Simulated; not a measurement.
# Lattice vibrations of MgB₂ along high-symmetry lines

MgB₂, hexagonal, space group P6/mmm (No. 191), with a = 3.078 Å and c = 3.515 Å. The phonons were computed with PBE by density-functional perturbation theory on 6 × 6 × 4 wavevectors, at the computed lattice constants. Dots mark the points of the path between which the lines are smooth curves.

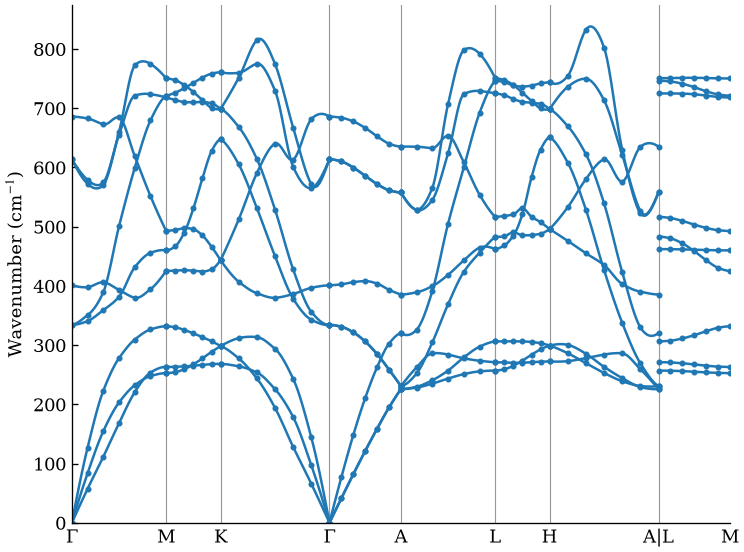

The primitive cell holds three atoms, which makes nine branches: three acoustic ones and six optical ones. On the lines shown the spectrum ends at 833 cm⁻¹, between H and A, about 33 % of the way from H. Along Γ–A, for example, the two lowest branches coincide: they are the transverse acoustic pair, which reaches 226 cm⁻¹ at A.

```
point                           frequencies (cm⁻¹)
    Γ       0.0 (3×), 334 (2×), 401, 614 (2×), 686
    M  253, 263, 332, 425, 460, 493, 718, 721, 750
    K  268, 298 (2×), 443 (2×), 648, 699 (2×), 761
    A  226 (2×), 231 (2×), 320, 385, 558 (2×), 635
    L  257, 271, 306, 462, 483, 516, 725, 746, 751
    H  272, 299 (2×), 496 (2×), 652, 698 (2×), 744
```

Cost of the run (DFPT phonons and electron-phonon coupling, PBE, MgB2, 3 atoms, k-mesh 12×12×12, cutoff 420 eV, q-mesh 6×6×4, dense mesh 24×24×16): 2 min of wall time on 1 × NVIDIA GB200 (shared by up to 2 runs) with 16 threads of Arm Neoverse V2, shared host.
